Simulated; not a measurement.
# Single-point calculation, with input and output: Mg4HO8 (charge +1)

- system: Mg4HO8 (defect cell, 13 atoms in the cell, total charge +1)
- method: DFT LDA, scalar-relativistic, plane waves, PAW, PAW set soft_1, no spin polarisation

The structure derives from a Materials Project entry. Figures and captions count atoms from 1; the log counts them from 0 in places.

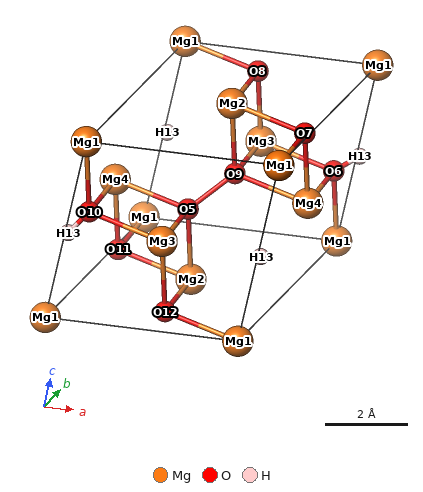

Fig. 1: The structure (ball-and-stick view of the cell of the calculation, seen at an oblique angle; atoms are numbered from 1 in the order of the input). Near neighbours in the crystal (not all of them lie inside the picture): Mg has 6 O at 2.05 Å; O has 3 Mg at 2.05 Å and 1 O at 1.45 Å; O has 1 H at 0.77 Å, 3 Mg at 2.05 Å and 1 O at 1.45 Å; H has 2 O at 0.77 Å.

Summary

| quantity | value |
| --- | --- |
| outcome | converged |
| electrons treated | 88 |
| free energy | −12061.6571 eV |
| Fermi energy | 7.293 eV |
| gap on the k-point mesh | 0.24 eV |
| pressure | 32.17 GPa |
| largest force (length of the vector) | 35.797 eV/Å |
| hardware | 4 threads of Arm Neoverse V2, 24 GiB of memory available, shared host |
| wall time | 23 s (CPU time 89 s) |
| peak memory | 0.75 GiB |

Remarks

The program warns: the PAW datasets were made with another functional.

Input file
```yaml
crystal:
  lattice:
    - [-3.1159510607, -1.7989951837, 3.425573254]
    - [3.1159510607, -1.7989951837, 3.425573254]
    - [0.0, 3.5979903674, 3.425573254]
  atoms:
    - { symbol: Mg, position: [0.0, 0.0, 0.0] }
    - { symbol: Mg, position: [0.5, 0.5, 0.0] }
    - { symbol: Mg, position: [0.5, 0.0, 0.5] }
    - { symbol: Mg, position: [0.0, 0.5, 0.5] }
    - { symbol: O, position: [0.4294242759, 0.4294242759, 0.4294242759] }
    - { symbol: O, position: [0.9294242759, 0.9294242759, 0.4294242759] }
    - { symbol: O, position: [0.9294242759, 0.4294242759, 0.9294242759] }
    - { symbol: O, position: [0.4294242759, 0.9294242759, 0.9294242759] }
    - { symbol: O, position: [0.5705757241, 0.5705757241, 0.5705757241] }
    - { symbol: O, position: [0.0705757241, 0.0705757241, 0.5705757241] }
    - { symbol: O, position: [0.0705757241, 0.5705757241, 0.0705757241] }
    - { symbol: O, position: [0.5705757241, 0.0705757241, 0.0705757241] }
    - { symbol: H, position: [1.0000207325, 1.0416873991, 0.4583540658] }
total_charge: 1
basis:
  ecutwfc: 420
kpoints:
  mp_grid: { grid: [6, 6, 6] }
hamiltonian:
  xc: lda
  pseudopotentials: { kind: paw, paw: { folder: soft_1 } }
scf:
  occupations: { method: gaussian, width: 0.05 }
output:
  forces: true
  stress: true
  eigenvalues: true
  write_density: true
  write_potential: true
  elf: true
  volumetric_format: npy
```

Command:
```bash
dft run input.yaml --threads 4 --pin off --max-ram 8192MiB --backend cpu --events-out ev --progress --plain --runs-dir out
```

What the program printed
```
Warning: [file] the record states the generating functional pbe (its physics header spells it `PBE`), which answers neither for hamiltonian.xc's functional nor for the lda family's — results may be inconsistent (PPs are generated against a specific XC)
Warning: [file] the record states the generating functional pbe (its physics header spells it `PBE`), which answers neither for hamiltonian.xc's functional nor for the lda family's — results may be inconsistent (PPs are generated against a specific XC)
Warning: [file] the record states the generating functional pbe (its physics header spells it `PBE`), which answers neither for hamiltonian.xc's functional nor for the lda family's — results may be inconsistent (PPs are generated against a specific XC)
Engine: dft, aarch64-unknown-linux-gnu
Pseudopotentials: kind: paw
Pseudopotential: Mg, paw, valence charge 10, recommended cutoff 420 eV (normal), [file]
Pseudopotential: O, paw, valence charge 6, recommended cutoff 420 eV (normal), [file]
Pseudopotential: H, paw, valence charge 1, recommended cutoff 420 eV (normal), [file]
Functional definition: SPW92
  exchange = slater_x
  correlation = pw_c
Crystal: 13 atoms, lattice volume = 115.214 Å³
Basis set: ecut = 420 eV, 2261 PW (Γ)
Bands: 57, of which v1, the nominal top of the filled ones, is band 44 counted from 1 (43 counted from 0)
Symmetry: 1 space group operations
Space group: P1 (ITA 1), of the structure as read, at distance tolerance 4.9e-5 Å
k-points: 112 of 216 (time reversal used)
Non-local potential: Mg, projectors of the file, l = 0: 3, l = 1: 2, l = 2: 1
Non-local potential: O, projectors of the file, l = 0: 2, l = 1: 2, l = 2: 1
Non-local potential: H, projectors of the file, l = 0: 2, l = 1: 1
PAW form: soft (Blöchl's): semilocal exchange-correlation on the pseudo side does not see the compensation charge
PAW frozen core: Mg, regenerated for the run's functional, and the local potential with it (the file was generated under x = pbe(κ = 0.804, μ = 0.2195149727645171), c = pbe(β = 0.06672455060314922))
PAW frozen core: O, regenerated for the run's functional, and the local potential with it (the file was generated under x = pbe(κ = 0.804, μ = 0.2195149727645171), c = pbe(β = 0.06672455060314922))
PAW one-centre angular grid: Mg, 110 points (default); XC on 64 Gauss nodes
PAW one-centre angular grid: O, 110 points (default); XC on 64 Gauss nodes
PAW one-centre angular grid: H, 110 points (default); XC on 64 Gauss nodes
Initial density: superposition of atomic densities (chi_scale 0.1, normalization cell, long waves kept (reshape's long-wave potential 0.01 eV rms))
Initial wavefunctions: pseudopotential atomic-orbital guess
Functional: x = slater, c = lda
SCF iter   1: F=—  HF=-12068.622154 eV  |F-HF|=—  |Δ(HF+E_count)|=         —  Δρ=1.53e-1  dr2=1.66e1  ethr=3.10e-3  ⟨swp⟩=5.4  Hψ=27133  notcnv=0  defer=330
preconditioner: auto → Resta (q_TF=auto, 2.608 Å⁻¹)  ε∞=3.7  [insulator: Δε(μ)=0.241 eV  Ē_g=15.496 eV  σ=0.050 eV  W_gap=1.00  n_scr=26 (ndim 8)  ℏωp=25.4 eV  f_vac=0.000  D(μ)=0.00/eV (n_scr^D=0)  ε∞_Penn≈3.7]
SCF iter   2: F=—  HF=-12063.460280 eV  |F-HF|=—  |Δ(HF+E_count)|=    5.16e0  Δρ=7.58e-2  dr2=4.64e0  ethr=3.10e-3  ⟨swp⟩=3.0  Hψ=12930  notcnv=0  defer=845
SCF iter   3: F=—  HF=-12061.705591 eV  |F-HF|=—  |Δ(HF+E_count)|=    1.75e0  Δρ=1.02e-2  dr2=1.56e-1  ethr=3.10e-3  ⟨swp⟩=3.0  Hψ=11126  notcnv=0  defer=845
SCF iter   4: F=—  HF=-12061.657876 eV  |F-HF|=—  |Δ(HF+E_count)|=   4.77e-2  Δρ=2.77e-3  dr2=7.71e-3  ethr=1.77e-4  ⟨swp⟩=2.8  Hψ=12333  notcnv=0  defer=886
SCF iter   5: F=—  HF=-12061.657108 eV  |F-HF|=—  |Δ(HF+E_count)|=   7.68e-4  Δρ=6.61e-4  dr2=3.73e-4  ethr=8.76e-6  ⟨swp⟩=2.7  Hψ=10865  notcnv=0  defer=886
SCF iter   6: F=—  HF=-12061.657141 eV  |F-HF|=—  |Δ(HF+E_count)|=   3.23e-5  Δρ=1.61e-4  dr2=1.79e-5  ethr=4.23e-7  ⟨swp⟩=2.0  Hψ=8356  notcnv=0  defer=886
SCF iter   7: F=—  HF=-12061.657143 eV  |F-HF|=—  |Δ(HF+E_count)|=   2.43e-6  Δρ=4.71e-5  dr2=2.72e-6  ethr=2.03e-8  ⟨swp⟩=2.0  Hψ=8484  notcnv=0  defer=886
SCF iter   8: F=-12061.657143 eV  HF=-12061.657143 eV  |F-HF|=2.88e-8  |Δ(HF+E_count)|=   2.42e-7  Δρ=9.61e-6  dr2=7.62e-8  ethr=1.14e-10  ⟨swp⟩=16.1  Hψ=54650  notcnv=0
SCF 1 converged in 8 iterations: F = -12061.657143 eV  dr2 = 7.62e-8
  greatest PAW one-centre occupation: 1.000 electrons in one spin orbital (limit 2), on the Mg atom at site 3 (counted from 0), in its partial waves of l = 1
SCF converged after 8 iterations
Free energy (F): -12061.657143 eV
Harris-Foulkes:  -12061.657143 eV  (|F-HF|=2.88e-8)
Internal energy: -12061.657142 eV  (E = F + TS)
E sigma→0 (E₀):  -12061.657142 eV
Entropy (-TS):   -0.000001 eV (-0.000 meV/atom)
Fermi energy:    7.292725 eV
--- Per-component energies (eV) ---
  E_band       = -1386.800682
  E_kinetic    = 1653.590954
  E_local      = -8777.152064  (includes V_loc(G=0)·N_el)
  E_nonlocal   = 1223.533975
  E_hartree    = 2955.684505
  E_xc         = -674.376647
  E_vxc        = -868.693448  (∫ρ·V_xc dr)
  E_paw        = -2332.634451  (= ΣΔE_a)
  E_vpaw       = -529.458617  (= ΣTr[D̂ρ^β])
  E_aug_tail   = 0.004432  (compensation charges beyond the density's cutoff)
  E_ewald      = -6111.685135
  E_core_change = 1.377289  (= ΣΔE_core)
  E_smearing   = -0.000001  (= −TS)
  E_closure    = -0.000000  (closes the sum)
  E_deformation_potential = 15.550209  (in the stress; not in F)
  Σ components = -12061.657143   (vs F -12061.657143, Δ=0.00e0)
--- Forces (eV/Å), atoms counted from 1 ---
  atom   1  Mg    -0.08545689    -0.31104440    -0.29011463
  atom   2  Mg     0.02857097    -0.04951195     0.00007631
  atom   3  Mg    -0.08231030     0.14247845     0.00017612
  atom   4  Mg     0.31228677    -0.08149499     0.29058884
  atom   5  O     -0.02837116     0.05495383     0.23868151
  atom   6  O     -5.66959325     9.93629940   -33.85020057
  atom   7  O     -0.05151615     0.04721500     0.31281864
  atom   8  O      0.00059913     0.04128823     0.37996232
  atom   9  O     -0.03611102     0.02012113    -0.38002407
  atom  10  O     -5.78454078     9.90263140    33.91025876
  atom  11  O     -0.01516097     0.06834653    -0.31283019
  atom  12  O     -0.03342630     0.05213448    -0.23869370
  atom  13  H     11.44491219   -19.82321309    -0.06069663
  max |Σ_I F_I| component: 2.04e-4 eV/Å
--- Stress (GPa, compression-positive) ---
        9.912418      -3.381928       0.321422
       -3.381928      13.816690       0.210557
        0.321422       0.210557      72.779522
  P = ⅓ Tr σ = 32.1695 GPa (321.695 kbar)
--- Band table (eV; the first three rows and the last of 112) ---
  k-point 0: bands = ["-65.3870", "-65.3850", "-65.3112", "-64.7077", "-32.9136", "-32.8928", "-32.8236", "-32.8137", "-32.8032", "-32.7992", "-32.7929", "-32.7330", "-32.7282", "-32.1592", "-32.1591", "-32.1537", "-22.6188", "-14.2933", "-13.7668", "-13.7541", "-9.8454", "-7.7161", "-7.7061", "-7.0689", "-4.0666", "-0.7794", "-0.3456", "-0.2017", "0.7796", "0.7916", "1.4296", "2.0711", "2.1187", "2.6222", "3.4383", "3.4535", "3.6644", "3.9357", "4.8577", "5.8598", "5.9543", "6.8598", "6.8842", "7.1710", "7.6058", "11.1751", "11.1800", "11.7356", "12.2370", "14.7513", "14.7849", "14.8036", "18.0242", "18.1363", "18.5527", "19.4470", "19.7156"]
  k-point 1: bands = ["-65.3869", "-65.3852", "-65.3112", "-64.7077", "-32.9120", "-32.8940", "-32.8231", "-32.8126", "-32.8032", "-32.7995", "-32.7944", "-32.7332", "-32.7284", "-32.1594", "-32.1592", "-32.1537", "-22.6158", "-14.2599", "-13.7861", "-13.7564", "-9.8529", "-7.7292", "-7.6936", "-7.1429", "-4.0046", "-0.7850", "-0.3987", "-0.1605", "0.7408", "0.9127", "1.5342", "2.0814", "2.1420", "2.5732", "3.2778", "3.3548", "3.6898", "3.9553", "4.9087", "5.8018", "6.0031", "6.7143", "6.8681", "7.0857", "7.6953", "11.2098", "11.2335", "11.7734", "12.4669", "14.8204", "15.0523", "15.0934", "17.8522", "17.9931", "18.3732", "19.1394", "19.4267"]
  k-point 2: bands = ["-65.3865", "-65.3855", "-65.3112", "-64.7077", "-32.9080", "-32.8975", "-32.8220", "-32.8094", "-32.8034", "-32.8003", "-32.7982", "-32.7337", "-32.7288", "-32.1599", "-32.1594", "-32.1538", "-22.6101", "-14.1754", "-13.8586", "-13.7448", "-9.8680", "-7.7592", "-7.6386", "-7.3128", "-3.8841", "-0.7984", "-0.4802", "-0.0142", "0.5747", "1.1389", "1.7788", "2.1196", "2.1639", "2.5743", "2.8827", "3.1821", "3.7218", "3.9833", "5.0060", "5.6683", "6.1548", "6.4337", "6.8135", "6.9161", "7.8328", "11.2731", "11.3821", "11.7544", "13.1473", "14.7013", "15.7692", "15.8447", "17.5375", "17.6161", "17.9879", "18.7173", "19.1312"]
  k-point 111: bands = ["-65.3869", "-65.3851", "-65.3112", "-64.7077", "-32.9188", "-32.8910", "-32.8226", "-32.8157", "-32.8042", "-32.8013", "-32.7919", "-32.7331", "-32.7283", "-32.1595", "-32.1595", "-32.1542", "-22.5857", "-13.9037", "-13.8550", "-13.8439", "-10.1691", "-8.2220", "-7.2741", "-7.2654", "-3.8138", "-0.9996", "-0.7286", "0.1464", "0.1487", "0.7399", "1.6946", "2.0412", "2.1491", "3.2398", "3.2458", "3.2915", "3.9582", "4.3181", "6.0040", "6.0171", "6.0465", "6.0553", "7.0645", "7.1356", "7.4143", "10.6321", "11.7075", "11.7843", "11.7985", "15.7676", "15.7725", "15.8535", "16.9137", "17.3165", "17.4462", "18.0907", "19.8232"]
```

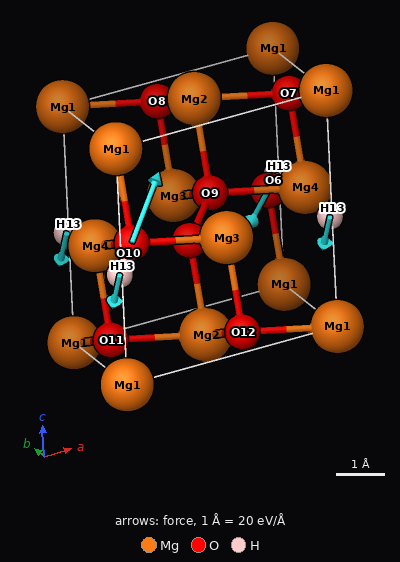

Fig. 2: Forces on the atoms as teal arrows (ball-and-stick view of the cell of the calculation, seen slightly off an axis; atoms are numbered from 1 in the order of the input); the smallest are left out. The largest act on O10 (35.80 eV/Å); O6 (35.73 eV/Å); H13 (22.89 eV/Å). The geometry is not a stationary point of this energy.

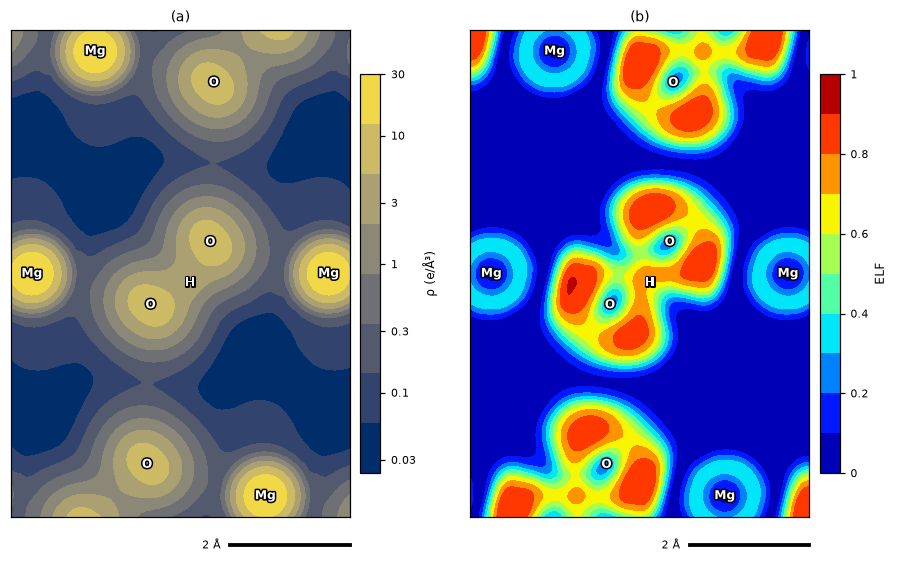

Fig. 3: (a) valence electron density; (b) ELF on the (101̄) plane of the calculation cell. The section cuts through Mg, O and H sites. O–H (0.77 Å): ρ is about 5 e/Å³ halfway, with its minimum of 4.2 e/Å³ about 0.6 Å from O; the ELF climbs to about 0.75 towards the hydrogen, as it does in any bond to H. Mg–O (2.05 Å): ρ is about 0.37 e/Å³ halfway; the ELF is about 0.40 at the midpoint. Away from the nuclei the density in this plane falls to 0.02 e/Å³ at its lowest. The fields are those of the smooth PAW valence density.

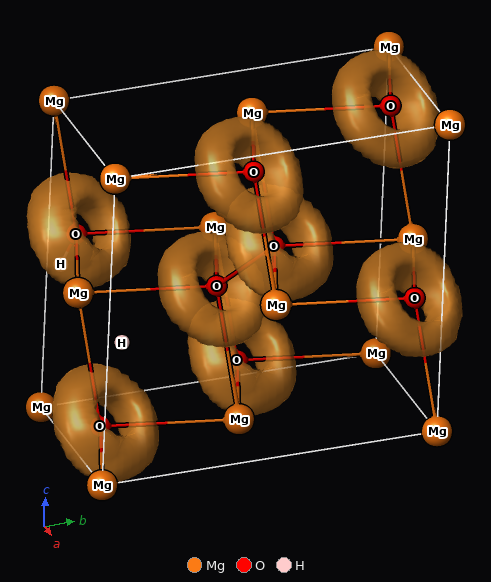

Fig. 4: Isosurface of the electron localisation function at 0.8 (orange), seen slightly off an axis. Core shells and regions of very low density are left out. Sticks mark near contacts. The outline is the calculation cell. Along the contacts the grid gives the following. O–H (0.77 Å): the ELF climbs to about 0.75 towards the hydrogen. O–O (1.45 Å): the ELF peaks at about 0.75 between the atoms, which marks a shared electron pair.
